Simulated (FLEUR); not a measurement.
System: Be, space group P6_3/mmc (No. 194).

Structure:
```
CELL_PARAMETERS angstrom
2.28530 0.00000 0.00000
-1.14265 1.97913 0.00000
0.00000 0.00000 3.58420
ATOMIC_POSITIONS crystal
Be 0.66667 0.33333 0.75000
Be 0.33333 0.66667 0.25000
```

How it was computed, with FLEUR MaX-R8.1 (later development tree): all-electron LAPW DFT, no spin polarisation; energies at scaled volumes of the given cell, shape and fractions fixed, counted from the fit's minimum, third-order Birch-Murnaghan fit. Level: PBEsol.

k mesh 13×13×8; occupations Fermi–Dirac; smearing width 0.05 eV; potentials all electron; program settings basis FLAPW, kmax 4.1 1/bohr.

Predict the energy against volume. The volume takes the values 7.6192, 7.7813, 8.1055, 8.4297, 8.5918 Å³/atom.

A third-order Birch–Murnaghan fit gives V0 = 7.84 Å³/atom, B0 = 124 GPa and B′ = 3.3. The energy is 2.48 meV/atom at volume 7.6192 Å³/atom and 24.54 meV/atom at 8.5918 Å³/atom; the lowest computed point is at volume 7.7813 Å³/atom (0.17 meV/atom), and no other minimum shows among the points.

```tsv
volume (Å³/atom)	energy (meV/atom)
7.6192	2.48
7.7813	0.17
8.1055	3.35
8.4297	15.53
8.5918	24.54
```

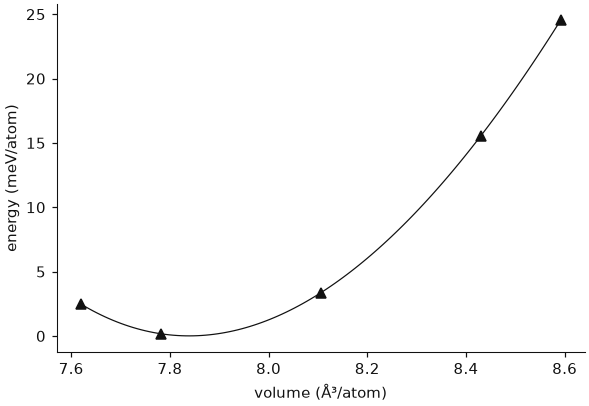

Limits of the calculation: shape and atomic fractions are frozen while scaling, which makes layered, chain and framework solids too stiff.
